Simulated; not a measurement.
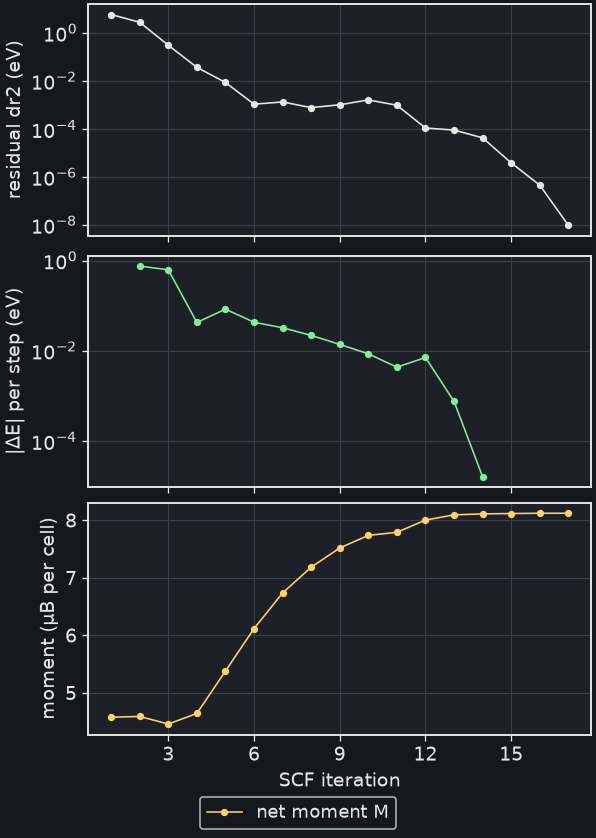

The plot shows the SCF iterations of a calculation: density residual dr2, step-to-step change of the Harris–Foulkes energy, magnetic moments. Energy differences below 3 × 10⁻⁶ eV aren't drawn. dr2 is the charge part; the magnetisation has a residual of its own.

The run: Sc₄Te (Im-3m, 10 atoms in the cell), by DFT PBE, scalar-relativistic, plane waves, PAW; cutoff 420 eV, 4×4×4 k-mesh, Gaussian smearing of 0.2 eV, collinear spins.

Q: How did this run end?

A: It was still iterating, at step 17, when the time limit ended it. The residual is still falling at the last step (down to 10⁻⁸). The program keeps the magnetisation out of the quasi-Newton mixer until iteration 10 and then restarts the mixer with it.

Q: What is the residual at the start and at the end?

A: It starts near 6 and ends near 10⁻⁸ eV.

Q: What happens to the magnetisation?

A: The net moment goes from 4.6 to 8.1 μB per cell, though in an unconverged run this needn't be final.

Timing: the PBE single point behind this (10 atoms in its input) was stopped at its time limit after 66 s of wall time on one thread of Arm Neoverse V2, with a peak memory of 1 GiB. The host was shared with other jobs. The program was a development build.
